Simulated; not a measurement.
# V_B (−1) in a 54-atom cell of BP (F-43m)

Aim: the structure, spin and electronic states of V_B in BP (F-43m) with charge −1. The model is a cell of 54 host atoms with 1 B taken out.

Main program and level: unnamed code; plane-wave PAW DFT, r2SCAN; relaxation and single points of a defect supercell at fixed charge in a uniform background.

## Step 1: Starting point

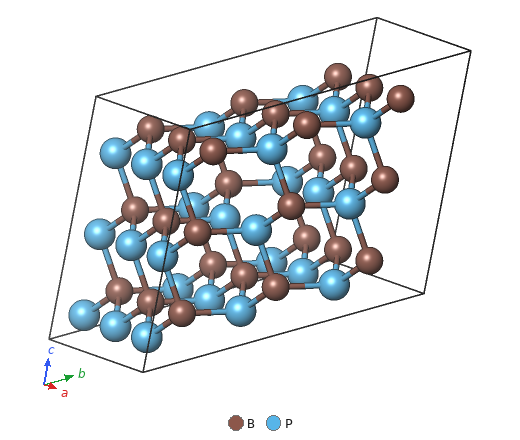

The cell as given, slightly off an axis (boron brown, phosphorus blue).

The cell holds 53 atoms: 26 B and 27 P. Cell: a = 9.479 Å, b = 9.479 Å, c = 9.479 Å, α = 60.0°, β = 60.0°, γ = 60.0°. It derives from BP (space group F-43m). Nearest the centre at fractional (0.667, 0.333, 0.667): P22 at 1.93 Å, P40 at 1.93 Å, P28 at 1.93 Å, P24 at 1.93 Å, B41 at 3.16 Å, B37 at 3.16 Å, B35 at 3.16 Å, B43 at 3.16 Å. The cell carries charge −1.

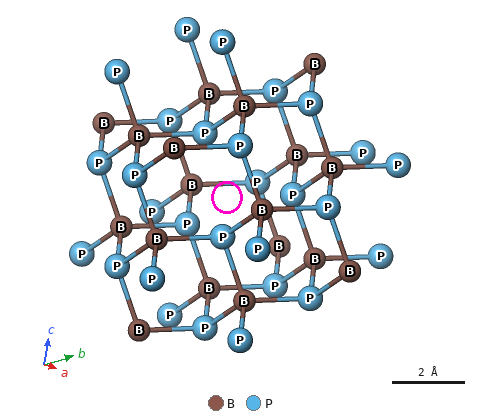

The atoms within 5 Å of the centre. A ring marks the centre wherever it is empty.

Coordinates:

```xyz
53
Lattice="0.0000 6.7025 6.7025 6.7025 0.0000 6.7025 6.7025 6.7025 0.0000" Properties=species:S:1:pos:R:3 pbc="T T T"
B     0.0000    0.0000    0.0000
P     3.3512    3.3512    3.3512
B     2.2342    2.2342    0.0000
P     5.5854    5.5854    3.3512
B     4.4683    4.4683    0.0000
P     7.8196    7.8196    3.3512
B     2.2342    0.0000    2.2342
P     5.5854    3.3512    5.5854
B     4.4683    2.2342    2.2342
P     7.8196    5.5854    5.5854
B     6.7025    4.4683    2.2342
P    10.0537    7.8196    5.5854
B     4.4683    0.0000    4.4683
P     7.8196    3.3512    7.8196
B     6.7025    2.2342    4.4683
P    10.0537    5.5854    7.8196
B     8.9367    4.4683    4.4683
P    12.2879    7.8196    7.8196
B     0.0000    2.2342    2.2342
P     3.3512    5.5854    5.5854
B     2.2342    4.4683    2.2342
P     5.5854    7.8196    5.5854
B     4.4683    6.7025    2.2342
P     7.8196   10.0537    5.5854
B     2.2342    2.2342    4.4683
P     5.5854    5.5854    7.8196
B     4.4683    4.4683    4.4683
P     7.8196    7.8196    7.8196
B     6.7025    6.7025    4.4683
P    10.0537   10.0537    7.8196
B     4.4683    2.2342    6.7025
P     7.8196    5.5854   10.0537
B     6.7025    4.4683    6.7025
P    10.0537    7.8196   10.0537
B     8.9367    6.7025    6.7025
P    12.2879   10.0537   10.0537
B     0.0000    4.4683    4.4683
P     3.3512    7.8196    7.8196
B     2.2342    6.7025    4.4683
P     5.5854   10.0537    7.8196
B     4.4683    8.9367    4.4683
P     7.8196   12.2879    7.8196
B     2.2342    4.4683    6.7025
P     5.5854    7.8196   10.0537
B     4.4683    6.7025    6.7025
P     7.8196   10.0537   10.0537
P    10.0537   12.2879   10.0537
B     4.4683    4.4683    8.9367
P     7.8196    7.8196   12.2879
B     6.7025    6.7025    8.9367
P    10.0537   10.0537   12.2879
B     8.9367    8.9367    8.9367
P    12.2879   12.2879   12.2879
```

Screening for the image-charge correction: ε∞ = 9.31, ε0 = 9.42, computed on the host (DFPT, PBEsol, on the r2SCAN cell), and a cell off the functional's own equilibrium shifts the ionic part.

The relaxed host is scaled by −1.5 % along all axes; the dielectric constants are those of the unstrained host.

The cell's shortest repeat is 9.5 Å.

The total moment is held at 2 μB.

## Step 2: Relaxing the atoms, r2SCAN

Each atom starts 0.05 Å or so off its site in a random direction: a symmetric start keeps its symmetry, and would miss off-centre moves and Jahn–Teller distortions. Forces are taken on a 2×2×2 shifted mesh. The cell holds 1 electron more than the neutral one, with a uniform background that keeps it neutral on the whole. The moment is locked at 2 μB to get this spin state; other moments, where tried, are runs of their own.

The input, qm1_M2.relax/input.yaml:

```yaml
crystal:
  lattice:
    - [0.0, 2.23416263, 2.23416263]
    - [2.23416263, 0.0, 2.23416263]
    - [2.23416263, 2.23416263, 0.0]
  atoms:
    - { symbol: B, position: [0.0, 0.0, 0.0] }
    - { symbol: P, position: [0.75, 0.75, 0.75] }
  supercell: [3, 3, 3]
  defects: [{ vacancy: 46 }]
total_charge: -1
basis:
  ecutwfc: 500
  xc_grid: 2
hamiltonian:
  xc: r2scan
  pseudopotentials: { kind: paw, paw: { folder: soft_1 } }
kpoints:
  mp_grid: { grid: [2, 2, 2], shift: [0.5, 0.5, 0.5] }
magnetization:
  spin_polarized: true
  initial_magnetization: 2
  spin_locking: { lock_magnetization: hard }
scf:
  occupations: { method: fixed }
  max_iter: 80
output:
  forces: true
  charged_corrections: { epsilon: 9.31, static_epsilon: 9.42 }
relax:
  f_tol: 0.02
  max_steps: 80
  random_displacement: { amplitude: 0.05, seed: 8804 }
checkpoint:
  write: "../qm1_M2.relax.run"
  compress: false
  write_wavefunctions: true
  write_every: 100000
```

The run is started by

```sh
dft run input.yaml --threads 8 --pin off --max-ram 15073MiB --backend cpu --events-out ev --progress --plain --runs-dir out
```

Numbers of over 12 decimals in the logs are rounded to 6 here.

The log of the run:

```text
[... repeated set-up lines and file paths are left out, and long positions are rounded to six places ...]
Warning: This run holds its total moment fixed (magnetization.spin_locking.lock_magnetization: hard) and mixes its density by anderson or broyden (scf.mixing.algorithm, typed or taken by auto). [...]
Engine: dft, x86_64-unknown-linux-gnu
Pseudopotentials: kind: paw
Pseudopotential: B, paw, valence charge 3, recommended cutoff 500 eV (meta_gga), soft_1/B.paw
Pseudopotential: P, paw, valence charge 5, recommended cutoff 500 eV (meta_gga), soft_1/P.paw
Functional definition: r2SCAN
  parameter k0 = 0.174
  parameter k1 = 0.065
  parameter a1 = 4.9479
  exchange = r2scan_x(k0 = k0, k1 = k1, a1 = a1)
  correlation = r2scan_c
Crystal: 53 atoms, lattice volume = 602.196 Å³
Basis set: ecut = 500 eV, 15353 PW (Γ), exchange–correlation on 144×144×144 points (8 copies of the dense FFT grid, shifted against one another)
Bands: 161, of which v1, the nominal top of the filled ones, is band 107 counted from 1 (106 counted from 0)
Symmetry: 1 space group operations
k-points: 4 of 8 (time reversal used)
Non-local potential: B, projectors of the file, l = 0: 2, l = 1: 2, l = 2: 1
Non-local potential: P, projectors of the file, l = 0: 2, l = 1: 2, l = 2: 1
PAW form: soft (Blöchl's): semilocal exchange-correlation on the pseudo side does not see the compensation charge
PAW frozen core: B, regenerated for the run's functional (the file was generated under x = pbe(κ = 0.804, μ = 0.219515), c = pbe(β = 0.066725))
PAW frozen core: P, regenerated for the run's functional (the file was generated under x = pbe(κ = 0.804, μ = 0.219515), c = pbe(β = 0.066725))
PAW one-centre angular grid: B, 302 points (default); XC on 223 of its mesh's 2233 points in the sphere
PAW one-centre angular grid: P, 302 points (default); XC on 160 Gauss nodes
Initial density: superposition of atomic densities (chi_scale 0.1, normalization cell)
Starting moments: Σ|m| = 2 μB on 53 of 53 sites
Initial wavefunctions: pseudopotential atomic-orbital guess
Functional: x = r2scan, c = r2scan; τ floored in thin density (d = 2e-4 eV/Å³)
SCF iter   1: F=—  HF=-24588.124344 eV  |F-HF|=—  |Δ(HF+E_count)|=         —  Δρ=4.51e-2 (↑4.48e-2 ↓4.51e-2)  dr2=5.20e1  dr2_τ=1.59e0  dr2_m=1.13e-1  M=2.000 μB ∫|m|=2.003 μB  β_m=1.20  ethr=3.10e-3  ⟨swp⟩=5.9  Hψ=4627  notcnv=0  defer=392
preconditioner: auto → Resta (q_TF=auto, 2.296 Å⁻¹)  ε∞=4.5  [insulator: Δε(μ)=0.207 eV  Ē_g=11.898 eV  n_scr=112 (ndim 8)  ℏωp=22.1 eV  f_vac=0.000  ε∞_Penn≈4.5]
spin=Collinear: Resta preconditioning applied to the charge; magnetization (m = ρ↑ − ρ↓) channel mixes plain (no charge-response kernel on spin).
SCF iter   2: F=—  HF=-24581.498547 eV  |F-HF|=—  |Δ(HF+E_count)|=    6.63e0  Δρ=3.09e-2 (↑3.09e-2 ↓3.09e-2)  dr2=2.34e1  dr2_τ=5.11e-2  dr2_m=1.78e-3  M=2.000 μB ∫|m|=2.064 μB  β_m=1.20  ethr=3.10e-3  ⟨swp⟩=2.0  Hψ=2214  notcnv=0  defer=404  κ⁻¹=1.0e0(r=1)
SCF iter   3: F=—  HF=-24577.747489 eV  |F-HF|=—  |Δ(HF+E_count)|=    3.75e0  Δρ=1.09e-2 (↑1.07e-2 ↓1.09e-2)  dr2=2.58e0  dr2_τ=1.07e-2  dr2_m=2.17e-3  M=2.000 μB ∫|m|=2.114 μB  β_m=1.20  ethr=3.10e-3  ⟨swp⟩=2.2  Hψ=1825  notcnv=0  defer=406  κ⁻¹=6.8e-2(r=2)
SCF iter   4: F=—  HF=-24577.655810 eV  |F-HF|=—  |Δ(HF+E_count)|=   9.17e-2  Δρ=5.31e-3 (↑5.28e-3 ↓5.31e-3)  dr2=6.99e-1  dr2_τ=2.18e-3  dr2_m=2.54e-4  M=2.000 μB ∫|m|=2.091 μB  β_m=1.20  ethr=1.20e-3  ⟨swp⟩=3.0  Hψ=1998  notcnv=0  defer=413  κ⁻¹=6.4e-3(r=3)
SCF iter   5: F=—  HF=-24577.625327 eV  |F-HF|=—  |Δ(HF+E_count)|=   3.05e-2  Δρ=1.03e-3 (↑9.72e-4 ↓1.03e-3)  dr2=1.50e-2  dr2_τ=4.22e-4  dr2_m=6.43e-4  M=2.000 μB ∫|m|=2.070 μB  β_m=1.20  ethr=3.27e-4  ⟨swp⟩=3.0  Hψ=1840  notcnv=0  defer=415  κ⁻¹=2.6e-4(r=4)
SCF iter   6: F=—  HF=-24577.631267 eV  |F-HF|=—  |Δ(HF+E_count)|=   5.94e-3  Δρ=7.20e-4 (↑7.19e-4 ↓7.20e-4)  dr2=6.97e-3  dr2_τ=2.01e-4  dr2_m=1.56e-5  M=2.000 μB ∫|m|=2.078 μB  β_m=1.20  ethr=6.99e-6  ⟨swp⟩=3.4  Hψ=1671  notcnv=0  defer=416  κ⁻¹=1.0e-4(r=5)
SCF iter   7: F=—  HF=-24577.634141 eV  |F-HF|=—  |Δ(HF+E_count)|=   2.87e-3  Δρ=2.81e-4 (↑2.81e-4 ↓2.81e-4)  dr2=8.36e-4  dr2_τ=2.41e-5  dr2_m=2.91e-5  M=2.000 μB ∫|m|=2.079 μB  β_m=1.20  ethr=3.26e-6  ⟨swp⟩=2.8  Hψ=2229  notcnv=0  defer=416  κ⁻¹=2.5e-5(r=6)
SCF iter   8: F=—  HF=-24577.634815 eV  |F-HF|=—  |Δ(HF+E_count)|=   6.73e-4  Δρ=1.32e-4 (↑1.29e-4 ↓1.32e-4)  dr2=2.64e-4  dr2_τ=3.28e-6  dr2_m=2.04e-6  M=2.000 μB ∫|m|=2.077 μB  β_m=1.20  ethr=3.91e-7  ⟨swp⟩=2.0  Hψ=1609  notcnv=0  defer=416  κ⁻¹=4.3e-6(r=7)
SCF iter   9: F=—  HF=-24577.634949 eV  |F-HF|=—  |Δ(HF+E_count)|=   1.35e-4  Δρ=3.10e-5 (↑3.10e-5 ↓2.83e-5)  dr2=1.51e-5  dr2_τ=2.13e-7  dr2_m=5.76e-7  M=2.000 μB ∫|m|=2.077 μB  β_m=1.20  ethr=1.24e-7  ⟨swp⟩=2.5  Hψ=1590  notcnv=0  defer=416  κ⁻¹=5.7e-7(r=8)
SCF iter  10: F=—  HF=-24577.634955 eV  |F-HF|=—  |Δ(HF+E_count)|=   5.51e-6  Δρ=1.08e-5 (↑1.08e-5 ↓9.89e-6)  dr2=1.57e-6  dr2_τ=1.41e-7  dr2_m=6.14e-8  M=2.000 μB ∫|m|=2.077 μB  β_m=1.20  ethr=4.67e-9  ⟨swp⟩=5.0  Hψ=3449  notcnv=0  κ⁻¹=1.7e-7(r=8)
SCF iter  11: F=-24577.634953 eV  HF=-24577.634954 eV  |F-HF|=6.96e-7  |Δ(HF+E_count)|=   9.84e-7  Δρ=6.32e-6 (↑6.32e-6 ↓6.26e-6)  dr2=6.08e-7  dr2_τ=6.23e-8  dr2_m=4.92e-9  M=2.000 μB ∫|m|=2.076 μB  ethr=7.36e-10  ⟨swp⟩=3.8  Hψ=2775  notcnv=0
SCF 1 converged in 11 iterations: F = -24577.634953 eV  dr2 = 6.08e-7
  greatest PAW one-centre occupation: 0.792 electrons in one spin orbital (limit 2), on the P atom at site 21 (counted from 0), in its partial waves of l = 0
relax step   1: F+E_penalty+E_count = -24577.63495325 eV  Δ(F+E_penalty+E_count) = +0.000e0 eV  max|allowed force component| = 2.191e0 eV/Å  Δτ_max = 0.0000 Å  (11 SCF iters, dr2 threshold 1.00e-5 eV, accepted)
[... the SCF cycles and remarks between the steps are left out from here to the last step ...]
relax step   2: F+E_penalty+E_count = -24578.84526464 eV  Δ(F+E_penalty+E_count) = -1.210e0 eV  max|allowed force component| = 9.925e-1 eV/Å  Δτ_max = 0.1162 Å  (7 SCF iters, dr2 threshold 1.00e-4 eV, accepted)
relax step   3: F+E_penalty+E_count = -24579.12747229 eV  Δ(F+E_penalty+E_count) = -2.822e-1 eV  max|allowed force component| = 3.459e-2 eV/Å  Δτ_max = 0.0460 Å  (6 SCF iters, dr2 threshold 6.16e-5 eV, accepted)
relax step   4: F+E_penalty+E_count = -24579.12747779 eV  Δ(F+E_penalty+E_count) = -5.501e-6 eV  max|allowed force component| = 3.486e-2 eV/Å  Δτ_max = 0.0000 Å  (6 SCF iters, accepted)
SCF iter   1: F=—  HF=-24579.128057 eV  |F-HF|=—  |Δ(HF+E_count)|=         —  Δρ=1.17e-4 (↑1.17e-4 ↓1.14e-4)  dr2=2.69e-4  dr2_τ=3.73e-5  dr2_m=8.93e-6  M=2.000 μB ∫|m|=2.075 μB  β_m=1.20  ethr=2.95e-6  ⟨swp⟩=5.0  Hψ=2596  notcnv=0  defer=416
SCF iter   2: F=—  HF=-24579.128201 eV  |F-HF|=—  |Δ(HF+E_count)|=   1.43e-4  Δρ=8.11e-5 (↑7.99e-5 ↓8.11e-5)  dr2=1.27e-4  dr2_τ=2.64e-7  dr2_m=2.64e-7  M=2.000 μB ∫|m|=2.075 μB  β_m=1.20  ethr=1.26e-7  ⟨swp⟩=2.1  Hψ=2035  notcnv=0  defer=416  κ⁻¹=1.0e0(r=1)
SCF iter   3: F=—  HF=-24579.128189 eV  |F-HF|=—  |Δ(HF+E_count)|=   1.15e-5  Δρ=4.24e-5 (↑4.24e-5 ↓4.23e-5)  dr2=2.85e-5  dr2_τ=9.36e-8  dr2_m=6.55e-8  M=2.000 μB ∫|m|=2.075 μB  β_m=1.20  ethr=5.95e-8  ⟨swp⟩=2.6  Hψ=1568  notcnv=0  defer=416  κ⁻¹=2.1e-1(r=2)
SCF iter   4: F=—  HF=-24579.127995 eV  |F-HF|=—  |Δ(HF+E_count)|=   1.95e-4  Δρ=1.43e-5 (↑1.40e-5 ↓1.43e-5)  dr2=3.56e-6  dr2_τ=1.25e-8  dr2_m=3.05e-8  M=2.000 μB ∫|m|=2.075 μB  β_m=1.20  ethr=1.33e-8  ⟨swp⟩=2.8  Hψ=1795  notcnv=0  defer=410  κ⁻¹=9.1e-3(r=3)
SCF iter   5: F=—  HF=-24579.127995 eV  |F-HF|=—  |Δ(HF+E_count)|=   6.47e-7  Δρ=6.03e-6 (↑6.03e-6 ↓5.72e-6)  dr2=5.46e-7  dr2_τ=4.43e-9  dr2_m=1.44e-8  M=2.000 μB ∫|m|=2.075 μB  β_m=1.20  ethr=1.66e-9  ⟨swp⟩=2.4  Hψ=1614  notcnv=0  defer=410  κ⁻¹=3.5e-3(r=4)
SCF iter   6: F=—  HF=-24579.127996 eV  |F-HF|=—  |Δ(HF+E_count)|=   1.95e-7  Δρ=2.13e-6 (↑2.13e-6 ↓2.11e-6)  dr2=8.53e-8  dr2_τ=5.13e-10  dr2_m=2.89e-9  M=2.000 μB ∫|m|=2.075 μB  β_m=1.20  ethr=4.67e-11  ⟨swp⟩=2.4  Hψ=4189  notcnv=0  κ⁻¹=5.4e-4(r=5)
SCF iter   7: F=-24579.127996 eV  HF=-24579.127996 eV  |F-HF|=6.43e-9  |Δ(HF+E_count)|=   3.69e-8  Δρ=1.07e-6 (↑1.01e-6 ↓1.07e-6)  dr2=2.23e-8  dr2_τ=1.09e-10  dr2_m=1.60e-10  M=2.000 μB ∫|m|=2.075 μB  ethr=3.99e-11  ⟨swp⟩=5.0  Hψ=3396  notcnv=0
SCF 5 converged in 7 iterations: F = -24579.127996 eV  dr2 = 2.23e-8
relax step   5: F+E_penalty+E_count = -24579.12799558 eV  Δ(F+E_penalty+E_count) = -5.178e-4 eV  max|allowed force component| = 6.355e-3 eV/Å  Δτ_max = 0.0057 Å  (7 SCF iters, accepted)
NSCF: frozen V_eff on 4 k-points
the band table was solved once a step of the walk had ended and its energy, with any forces and stress, was formed, with the checks that follow a solve (7882 applications of the Hamiltonian). They found nothing against the state; [...]
iter 1 solved again at ethr=1.04e-11 eV; its pass at ethr=3.10e-3 eV (dr2=2.23e-8 eV) is discarded
SCF iter   1: F=—  HF=-24579.127996 eV  |F-HF|=—  |Δ(HF+E_count)|=         —  Δρ=1.07e-6 (↑1.01e-6 ↓1.07e-6)  dr2=2.23e-8  dr2_τ=1.09e-10  dr2_m=1.60e-10  M=2.000 μB ∫|m|=2.075 μB  β_m=1.20  ethr=1.04e-11  ⟨swp⟩=1.0  Hψ=3600  notcnv=0
SCF iter   2: F=-24579.127996 eV  HF=-24579.127996 eV  |F-HF|=4.56e-9  |Δ(HF+E_count)|=   5.33e-9  Δρ=7.85e-7 (↑7.69e-7 ↓7.85e-7)  dr2=1.21e-8  dr2_τ=4.85e-11  dr2_m=1.05e-11  M=2.000 μB ∫|m|=2.075 μB  ethr=1.04e-11  ⟨swp⟩=3.0  Hψ=2283  notcnv=0
SCF 6 converged in 2 iterations: F = -24579.127996 eV  dr2 = 1.21e-8
NSCF: frozen V_eff on 4 k-points
the band table was solved once a step of the walk had ended and its energy, with any forces and stress, was formed, with the checks that follow a solve (4824 applications of the Hamiltonian). They found nothing against the state; [...]
SCF converged after 2 iterations
Stability not checked: this state was not tested for a lower state beside it, because the mixer in use, unlike msr1, does not test its closes by its own steps (another_mixer; see scf.mixing.algorithm and scf.lower_state_search)
Magnetization: 2.0000 μB (108.0000 up, 106.0000 down)
Absolute magnetization: 2.0772 μB (∫|ρ↑−ρ↓|, with the PAW one-centre terms)
Spin contamination: 0.0099 ħ² per cell (⟨S²⟩ above its minimum at these occupations)
Per-site moments (μB) at R_I (Å): [(0.000188478, 0.798882), (0.022153, 0.798342), (0.000147321, 0.798873), [... 50 left out ...]
Free energy (F): -24579.127996 eV
Harris-Foulkes:  -24579.127996 eV  (|F-HF|=4.56e-9)
Internal energy: -24579.127996 eV  (E = F + TS)
E sigma→0 (E₀):  -24579.127996 eV
Fermi energy:    10.238818 (↑ 10.238818, ↓ 10.182548) eV
--- Per-component energies (eV) ---
  E_band       = 581.822570
  E_kinetic    = 3279.278363
  E_local      = -1584.626338  (includes V_loc(G=0)·N_el)
  E_nonlocal   = 1051.422112
  E_hartree    = 459.831803
  E_xc         = -2736.138855
  E_vxc        = -2940.292765  (∫ρ·V_xc dr)
  E_paw        = -17356.250473  (= ΣΔE_a)
  E_vpaw       = -277.122363  (= ΣTr[D̂ρ^β])
  E_aug_tail   = 0.000007  (compensation charges beyond the density's cutoff)
  E_vtau       = 133.499843  (kinetic-family band-sum trace: ∫τ·v_τ [+ j·A + Jᵃ·Aᵃ] dr)
  E_ewald      = -7689.712377
  E_core_change = -2.932238  (= ΣΔE_core)
  E_smearing   = -0.000000  (= −TS)
  E_closure    = 0.000000  (closes the sum)
  E_deformation_potential = -16.774500  (in the stress; not in F)
  Σ components = -24579.127996   (vs F -24579.127996, Δ=0.00e0)
--- Forces (eV/Å), atoms counted from 1 ---
  atom   1  B     -0.00052579    -0.00072230     0.00018014
  atom   2  P     -0.00084264    -0.00175319     0.00142554
  [... 2 atoms left out ...]
  atom   5  B      0.00039962    -0.00166156     0.00349845
  [... 5 atoms left out ...]
  atom  11  B     -0.00428944    -0.00290042    -0.00314704
  [... 10 atoms left out ...]
  atom  22  P      0.00098187    -0.00140797    -0.00617274
  [... 1 atom left out ...]
  atom  24  P      0.00462662     0.00390798     0.00449453
  atom  25  B     -0.00173467     0.00609282     0.00032844
  [... 2 atoms left out ...]
  atom  28  P      0.00506429     0.00614195     0.00476958
  [... 6 atoms left out ...]
  atom  35  B     -0.00045776    -0.00092520     0.00443554
  [... 4 atoms left out ...]
  atom  40  P      0.00580307     0.00471632     0.00638856
  [... 2 atoms left out ...]
  atom  43  B     -0.00456074    -0.00502178    -0.00441969
  [... 8 atoms left out ...]
  atom  52  B     -0.00358215    -0.00454306    -0.00338868
  [... 1 atom left out ...]
  max |Σ_I F_I| component: 1.56e-3 eV/Å
--- Charged-cell corrections in eV (Makov–Payne, q = -1.000 e, ε = 9.420) ---
  F (periodic)     = -24579.127996  (uncorrected; the corrections below are reported, never added to it)
  E_corr1          = +0.261415  (monopole, q²α_M/2εL)
  F Makov-Payne    = -24578.866580  (F + E_corr1; no measured alignment; for a localised charge, not one spread in a band: unchecked)
  no potential alignment in this run, which stands beside a crystal: run the host's input off dft write-host-input, and read the two finished runs by dft place-levels (neither reads a slab, a wire or a sheet, whose cell leaves a vacuum)
--- Band table (eV; the first three rows and the last of 8) ---
  k-point 0 ↑: bands = ["-6.8736", "-5.8065", "-5.1487", "-5.1487", [... 153 left out ...] "16.0115", "16.0220", "16.3231", "16.3232"]
  k-point 1 ↑: bands = ["-6.5247", "-6.1542", "-5.8019", "-5.4762", [... 153 left out ...] "16.1333", "16.1986", "16.3141", "16.4110"]
  [... further k-points left out ...]
--- Relaxed structure (5 steps of the walk, 5 accepted, 0 SCFs on fresh bases) ---
  F+E_penalty+E_count = -24579.12799558 eV   max|allowed force component| = 6.355e-3 eV/Å
  atoms:
    - { symbol: B, position: [-0.000667, -0.000290, 0.000784] }
    - { symbol: P, position: [0.249364, 0.249722, 0.250861] }
    [... 2 atoms left out ...]
    - { symbol: B, position: [-0.001314, 0.001443, 0.667148] }
    [... 5 atoms left out ...]
    - { symbol: B, position: [-0.001261, 0.332182, 0.667025] }
    [... 10 atoms left out ...]
    - { symbol: P, position: [0.584418, 0.251014, 0.585775] }
    [... 1 atom left out ...]
    - { symbol: P, position: [0.584675, 0.251312, 0.912145] }
    - { symbol: B, position: [0.334825, 0.332332, 0.000132] }
    [... 2 atoms left out ...]
    - { symbol: P, position: [0.584674, 0.577279, 0.586128] }
    [... 6 atoms left out ...]
    - { symbol: B, position: [0.334843, 0.665287, 0.667144] }
    [... 4 atoms left out ...]
    - { symbol: P, position: [0.910638, 0.251274, 0.586168] }
    [... 2 atoms left out ...]
    - { symbol: B, position: [0.665578, 0.332193, 0.000216] }
    [... 8 atoms left out ...]
    - { symbol: B, position: [0.665561, 0.665362, 0.667021] }
    [... 1 atom left out ...]
```

The job ended after 2.4 min (8 threads of Intel Xeon Platinum 8375C at 2.90GHz (Ice Lake), shared host; peak memory 5.2 GiB).

(Continued in part 2 of 2.)

[Logs are printed without paths, hosts, clocks, repeated set-up lines and the standing remarks that a program may print on its own settings, such as how far it seeks lower states.]

[Hosts, paths, dates, database ids (printed as entryN), source tags and the programs' standing remarks are cut or masked in the printed files.]

[A defect's name tells the site on which it was built; relaxed atoms can leave that site.]

[For some hosts the program warned that the k-mesh of the response run may be too coarse for force constants and the static dielectric constant; such warnings are not shown here.]
